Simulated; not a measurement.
# How the magnetic order of NaNiO₂ melts

NaNiO₂ (space group R3̄m, No. 166), a = 2.945 Å and c = 15.519 Å. Classical Heisenberg spins (512 of them), simulated by Monte Carlo with exchange couplings computed with PBEsol with a Hubbard term (U − J = 6.0 eV on Ni, a chosen value on which the result depends).

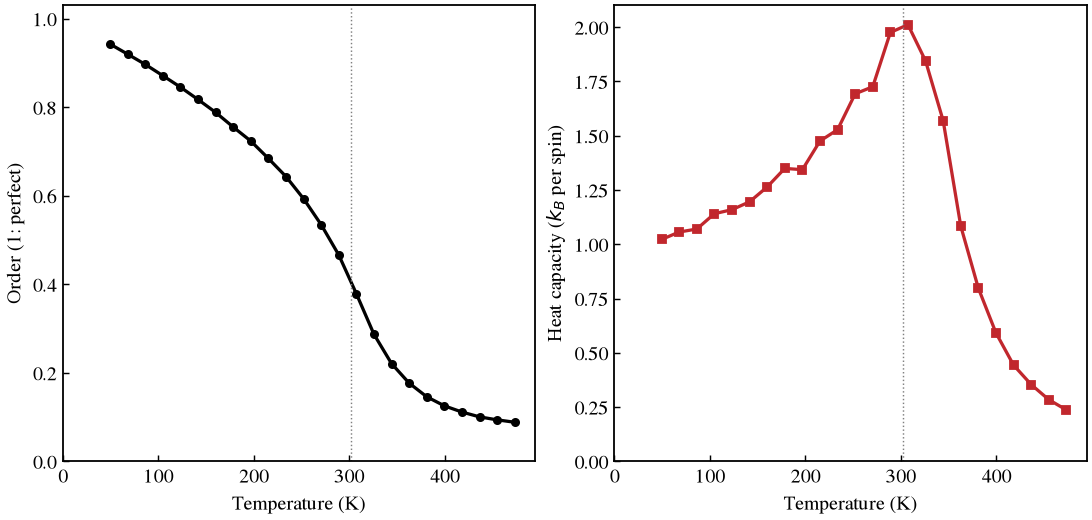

The heat capacity peaks near 302 K, where the ferromagnetic order breaks down; the grid of temperatures makes this uncertain by some 18 K. Mean-field theory with the same couplings puts the transition at 410 K, about 40 % higher, because it leaves out the fluctuations of neighbouring spins. Couplings and temperature belong to the order that was computed; the real material may order differently. Above the peak a little order remains because the simulated piece of crystal is finite, and the scatter of the points is statistical. Towards low temperature the heat capacity tends to one k_B per spin, not to zero: the spins are classical vectors.

The run says nothing on whether this crystal structure is the stable one.

The run (SCF, exchange couplings and bands, from a saved state, PBEsol+U, spin-polarised, NaNiO2, 4 atoms, k-mesh 10×10×10, cutoff 420 eV) took 1.7 min on 4 threads of Intel Xeon Platinum 8488C (Sapphire Rapids), shared host. The earlier runs whose files it reads are not counted.
